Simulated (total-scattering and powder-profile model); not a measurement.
# A simulated diffractometer scan of BaRuO₃

BaRuO₃ (space group Pm3̄m, No. 221); a = 4.064 Å (computed by DFT). The scan is simulated, not measured: kinematic lines for Cu Kα₁ radiation, an instrument's peak width, crystallites of 25 nm, a background and counting noise; each point is the mean of eight steps.

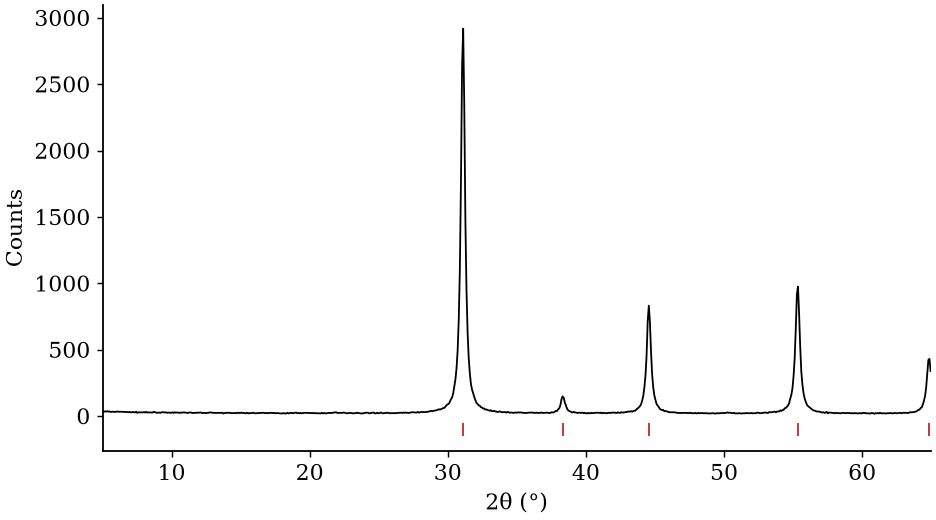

The ticks mark the lines that reach 0.4 % of the strongest; all five that reach 3 % of the strongest form maxima of their own. The highest peak, at 31.09°, is (110) with d = 2.873 Å.
